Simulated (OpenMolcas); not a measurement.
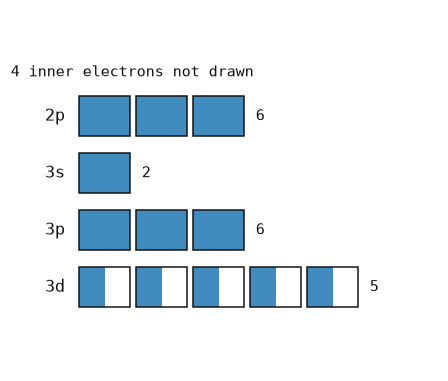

The outer shells of the leading configuration of the lowest level: a box for each of the 2l + 1 orbitals, shaded by the share of the shell that is filled, with the electron count at the right.

## Fe³⁺: multiconfigurational calculation (part 1 of 2)

Fe³⁺, among 6 point charges of −2.2 e at 1.93 Å, octahedron (Oh), whose field is part of the energies. Computed at this level: state-averaged CASSCF, active space 5 electrons in the shell 3d, basis ANO-RCC-VDZP, DKH2 scalar Hamiltonian, spin-orbit coupling by RASSI with atomic mean-field integrals (OpenMolcas).

**Input**
```
&GATEWAY
Coord
1

Fe 0.0 0.0 0.0
Basis=ANO-RCC-VDZP
Group=XYZ
NoMove
AngMom=0.0 0.0 0.0
AMFI
XField
3 Angstrom 0
1.930000 0.000000 0.000000 -2.200000
0.000000 1.930000 0.000000 -2.200000
0.000000 0.000000 1.930000 -2.200000
&SEWARD
&RASSCF
FileOrb=start.orb
Symmetry=1
Spin=6
nActEl=5 0 0
Inactive=3 6
Ras2=5 0
CIRoot=1 1 1
SDav=1
CIMx=300
Iter=120 100
PrWF=0.3
OrbListing=Nothing
MaxOrb=0
>>> COPY $Project.JobIph JOB001
&RASSCF
FileOrb=start.orb
Symmetry=1
Spin=4
nActEl=5 0 0
Inactive=3 6
Ras2=5 0
CIRoot=24 24 1
SDav=24
CIMx=300
Iter=120 100
PrWF=0.3
OrbListing=Nothing
MaxOrb=0
>>> COPY $Project.JobIph JOB002
&RASSCF
FileOrb=start.orb
Symmetry=1
Spin=2
nActEl=5 0 0
Inactive=3 6
Ras2=5 0
CIRoot=75 75 1
SDav=75
CIMx=300
Iter=120 100
PrWF=0.3
OrbListing=Nothing
MaxOrb=0
>>> COPY $Project.JobIph JOB003
&RASSI
NrOfJobIphs=3 1 24 75
1
1 2 3 4 5 6 7 8 9 10 11 12 13 14 15 16 17 18 19 20 21 22 23 24
1 2 3 4 5 6 7 8 9 10 11 12 13 14 15 16 17 18 19 20 21 22 23 24 25 26 27
28 29 30 31 32 33 34 35 36 37 38 39 40 41 42 43 44 45 46 47 48 49 50 51
52 53 54 55 56 57 58 59 60 61 62 63 64 65 66 67 68 69 70 71 72 73 74 75
IphNames
JOB001
JOB002
JOB003
EJob
SpinOrbit
DIPRint=1.0
SOCoupling=1000.0
Subsets=2
Property=9
'ANGMOM' 1 'ANGMOM' 2 'ANGMOM' 3 'MLTPL  1' 1 'MLTPL  1' 2 'MLTPL  1' 3
'AMFI' 1 'AMFI' 2 'AMFI' 3
SOProperty=3
'ANGMOM' 1 'ANGMOM' 2 'ANGMOM' 3
```

The file start.orb holds starting orbitals from an earlier step. A driver script formed the levels outside the program, from RASSI's spin-orbit matrix and the active-space energies, averaged over the components of each term or state.

Launched with:
```bash
OMP_NUM_THREADS=1 MOLCAS_MEM=1689 MOLCAS_PROJECT=a pymolcas a.inp > a.log  # once for each step of the input, in one work folder
```

**Log (extracts)**
```
--- SEWARD ---
Basis set label: FE.ANO-RCC...5S4P2D1F.

      Electronic valence basis set:
      ------------------
      Associated Effective Charge  26.000000 au
      Associated Actual Charge     26.000000 au
      Nuclear Model: Point charge

      Shell  nPrim  nBasis  Cartesian Spherical Contaminant
         s      21       5        X
         p      15       4        X
         d      10       2                 X
         f       6       1                 X
                  Relativistic Douglas-Kroll-Hess integrals:
                    - DKH order of Hamiltonian: 2
                    - DKH order of Properties : 0
                  Atomic mean-field integrals
--- RASSCF ---
Wave function specifications:
      -----------------------------

      Number of closed shell electrons          18
      Number of electrons in active shells       5
      Max number of holes in RAS1 space          0
      Max nr of electrons in RAS3 space          0
      Number of inactive orbitals                9
      Number of active orbitals                  5
      Number of secondary orbitals              20
      Spin quantum number                      2.5
      State symmetry                             1
Orbital specifications:
      -----------------------

      Symmetry species                           1   2
                                                ag  au
      Frozen orbitals                            0   0
      Inactive orbitals                          3   6
      Active orbitals                            5   0
      RAS1 orbitals                              0   0
      RAS2 orbitals                              5   0
      RAS3 orbitals                              0   0
      Secondary orbitals                         7  13
      Deleted orbitals                           0   0
      Number of basis functions                 15  19
      Number of CSFs                             1
      Number of root(s) required                 1
      Iter CI   SX   CI       RASSCF       Energy    max ROT     max BLB   max BLB  Level Ln srch  Step   QN
          iter iter root      energy       change     param      element    value   shift minimum  type update
 Nr of preliminary CI iterations:   1
      Total energies have been shifted. Add                -1000.00 au
        1   1    6    1  -280.06311054    0.00E+00  -1.72E-01*   6  13 1  3.87E-01*  0.33   0.00    SX    NO
        2   1    5    1  -280.32027686   -2.57E-01*  2.58E-02    6  12 2  2.29E-01*  0.66   0.00    SX    NO
        3   1    5    1  -280.33800867   -1.77E-02* -1.27E-02    6  13 1  2.58E-02*  0.57   0.00    SX    NO
        4   1    4    1  -280.33911470   -1.11E-03* -1.82E-03    5  11 2  1.58E-02*  0.60   0.00    SX    NO
        5   1    4    1  -280.33920129   -8.66E-05* -8.23E-04    6  13 1  2.01E-03*  0.59   0.86    QN   YES
        6   1    4    1  -280.33920807   -6.78E-06*  2.06E-04    8  15 1  3.50E-04*  0.59   1.15    QN   YES
        7   1    3    1  -280.33920830   -2.31E-07*  1.17E-05    6  12 2  3.92E-05   0.59   1.05    QN   YES
        8   1    3    1  -280.33920830   -1.54E-09   1.27E-06    5   8 2 -4.23E-06   0.59   1.07    QN   YES
      Convergence after  8 iterations
        9   1    3    1  -280.33920830   -2.11E-11   1.27E-06    6  12 2 -1.03E-06   0.59   1.07    QN   YES
      Natural orbitals and occupation numbers for root  1
      sym 1:   1.000000   1.000000   1.000000   1.000000   1.000000
::    RASSCF root number  1 Total energy:  -1280.33920830
--- RASSCF ---
Wave function specifications:
      -----------------------------

      Number of closed shell electrons          18
      Number of electrons in active shells       5
      Max number of holes in RAS1 space          0
      Max nr of electrons in RAS3 space          0
      Number of inactive orbitals                9
      Number of active orbitals                  5
      Number of secondary orbitals              20
      Spin quantum number                      1.5
      State symmetry                             1
Orbital specifications:
      -----------------------

      Symmetry species                           1   2
                                                ag  au
      Frozen orbitals                            0   0
      Inactive orbitals                          3   6
      Active orbitals                            5   0
      RAS1 orbitals                              0   0
      RAS2 orbitals                              5   0
      RAS3 orbitals                              0   0
      Secondary orbitals                         7  13
      Deleted orbitals                           0   0
      Number of basis functions                 15  19
      Number of CSFs                            24
      Number of root(s) required                24
      Iter CI   SX   CI       RASSCF       Energy    max ROT     max BLB   max BLB  Level Ln srch  Step   QN
          iter iter root      energy       change     param      element    value   shift minimum  type update
 Nr of preliminary CI iterations:   1
      Total energies have been shifted. Add                -1000.00 au
        1   1    3    0  -280.12266346    0.00E+00   1.31E-02    8  15 1 -2.38E-02*  0.59   0.00    SX    NO
        2   1    4    0  -280.12410594   -1.44E-03*  1.64E-03    6  10 2 -1.82E-02*  0.57   0.00    SX    NO
        3   1    4    0  -280.12422051   -1.15E-04*  1.11E-03    5  12 1 -1.98E-03*  0.57   0.00    SX    NO
        4   1    4    0  -280.12423010   -9.59E-06* -1.30E-04    6  10 2 -1.46E-03*  0.57   0.00    SX    NO
        5   1    4    0  -280.12423092   -8.16E-07*  1.01E-04    4  11 1 -1.78E-04*  0.57   1.01    QN   YES
        6   1    3    0  -280.12423100   -7.71E-08* -1.28E-05    4  11 1 -2.04E-05   0.57   1.11    QN   YES
        7   1    3    0  -280.12423100   -8.79E-10  -1.52E-06    6  13 1  3.02E-06   0.57   1.05    QN   YES
      Convergence after  7 iterations
        8   1    3    0  -280.12423100   -1.57E-11  -1.52E-06    6  13 1  9.82E-07   0.57   1.05    QN   YES
      Natural orbitals and occupation numbers for root  1
      sym 1:   1.559544   1.007324   0.770864   1.231203   0.431065
      Natural orbitals and occupation numbers for root  2
      sym 1:   1.147003   0.848252   0.354437   1.634017   1.016291
      Natural orbitals and occupation numbers for root  3
      sym 1:   1.187887   1.601999   0.811475   1.008038   0.390602
::    RASSCF root number  1 Total energy:  -1280.17915043
::    RASSCF root number  2 Total energy:  -1280.17915043
::    RASSCF root number  3 Total energy:  -1280.17915043
::    RASSCF root number  4 Total energy:  -1280.17170482
::    RASSCF root number  5 Total energy:  -1280.17170482
::    RASSCF root number  6 Total energy:  -1280.17170482
::    RASSCF root number  7 Total energy:  -1280.16954693
::    RASSCF root number  8 Total energy:  -1280.16954693
::    RASSCF root number  9 Total energy:  -1280.16885966
::    RASSCF root number 10 Total energy:  -1280.13378334
::    RASSCF root number 11 Total energy:  -1280.13378334
::    RASSCF root number 12 Total energy:  -1280.13378334
::    RASSCF root number 13 Total energy:  -1280.13200763
::    RASSCF root number 14 Total energy:  -1280.13200763
::    RASSCF root number 15 Total energy:  -1280.13200763
::    RASSCF root number 16 Total energy:  -1280.12732351
::    RASSCF root number 17 Total energy:  -1280.12732351
::    RASSCF root number 18 Total energy:  -1280.05698669
::    RASSCF root number 19 Total energy:  -1280.05698669
::    RASSCF root number 20 Total energy:  -1280.05698669
::    RASSCF root number 21 Total energy:  -1280.04989669
::    RASSCF root number 22 Total energy:  -1280.04938267
::    RASSCF root number 23 Total energy:  -1280.04938267
::    RASSCF root number 24 Total energy:  -1280.04938267
--- RASSCF ---
Wave function specifications:
      -----------------------------

      Number of closed shell electrons          18
      Number of electrons in active shells       5
      Max number of holes in RAS1 space          0
      Max nr of electrons in RAS3 space          0
      Number of inactive orbitals                9
      Number of active orbitals                  5
      Number of secondary orbitals              20
      Spin quantum number                      0.5
      State symmetry                             1
Orbital specifications:
      -----------------------

      Symmetry species                           1   2
                                                ag  au
      Frozen orbitals                            0   0
      Inactive orbitals                          3   6
      Active orbitals                            5   0
      RAS1 orbitals                              0   0
      RAS2 orbitals                              5   0
      RAS3 orbitals                              0   0
      Secondary orbitals                         7  13
      Deleted orbitals                           0   0
      Number of basis functions                 15  19
      Number of CSFs                            75
      Number of root(s) required                75
      Iter CI   SX   CI       RASSCF       Energy    max ROT     max BLB   max BLB  Level Ln srch  Step   QN
          iter iter root      energy       change     param      element    value   shift minimum  type update
 Nr of preliminary CI iterations:   1
      Total energies have been shifted. Add                -1000.00 au
        1   1    3    0  -279.99618885    0.00E+00   7.93E-03    4  11 1 -1.41E-02*  0.56   0.00    SX    NO
        2   1    4    0  -279.99671151   -5.23E-04* -1.01E-03    6  10 2 -1.12E-02*  0.55   0.00    SX    NO
        3   1    4    0  -279.99675421   -4.27E-05* -6.90E-04    4  11 1 -1.23E-03*  0.55   0.00    SX    NO
        4   1    4    0  -279.99675784   -3.63E-06*  8.33E-05    6  10 2 -9.30E-04*  0.55   0.00    SX    NO
        5   1    3    0  -279.99675816   -3.13E-07* -5.74E-05    4  11 1 -1.11E-04*  0.55   0.95    QN   YES
        6   1    3    0  -279.99675818   -2.93E-08*  9.83E-06    4  11 1 -1.54E-05   0.55   1.15    QN   YES
        7   1    2    0  -279.99675819   -5.67E-10   5.28E-07    6  13 1  1.09E-06   0.55   1.01    QN   YES
      Convergence after  7 iterations
        8   1    2    0  -279.99675819   -3.41E-12   5.28E-07    6  13 1  3.65E-07   0.55   1.01    QN   YES
      Natural orbitals and occupation numbers for root  1
      sym 1:   1.619870   0.293707   1.068233   1.612074   0.406116
      Natural orbitals and occupation numbers for root  2
      sym 1:   0.400092   1.618791   1.624812   1.061006   0.295300
      Natural orbitals and occupation numbers for root  3
      sym 1:   1.607010   1.077116   0.291222   1.610344   0.414308
::    RASSCF root number  1 Total energy:  -1280.11060355
::    RASSCF root number  2 Total energy:  -1280.11060355
::    RASSCF root number  3 Total energy:  -1280.11060355
::    RASSCF root number  4 Total energy:  -1280.10567438
::    RASSCF root number  5 Total energy:  -1280.10352123
::    RASSCF root number  6 Total energy:  -1280.10352123
::    RASSCF root number  7 Total energy:  -1280.10352123
::    RASSCF root number  8 Total energy:  -1280.10232580
::    RASSCF root number  9 Total energy:  -1280.10232580
::    RASSCF root number 10 Total energy:  -1280.10232580
::    RASSCF root number 11 Total energy:  -1280.10023234
::    RASSCF root number 12 Total energy:  -1280.10023234
::    RASSCF root number 13 Total energy:  -1280.09702291
::    RASSCF root number 14 Total energy:  -1280.07844097
::    RASSCF root number 15 Total energy:  -1280.07844097
::    RASSCF root number 16 Total energy:  -1280.07844097
::    RASSCF root number 17 Total energy:  -1280.07156372
::    RASSCF root number 18 Total energy:  -1280.07156372
::    RASSCF root number 19 Total energy:  -1280.06244492
::    RASSCF root number 20 Total energy:  -1280.06244492
::    RASSCF root number 21 Total energy:  -1280.06244492
::    RASSCF root number 22 Total energy:  -1280.05480712
::    RASSCF root number 23 Total energy:  -1280.05424411
::    RASSCF root number 24 Total energy:  -1280.05424411
::    RASSCF root number 25 Total energy:  -1280.05424411
::    RASSCF root number 26 Total energy:  -1280.04544510
::    RASSCF root number 27 Total energy:  -1280.04544510
::    RASSCF root number 28 Total energy:  -1280.04544510
::    RASSCF root number 29 Total energy:  -1280.04204087
::    RASSCF root number 30 Total energy:  -1280.04204087
```

(Continued in part 2.) Outcome of the run: converged.

Run time: a run of the OpenMolcas calculation behind this took 21 s of wall time on one thread of Arm Neoverse V2. The host was shared, so the time is rough.
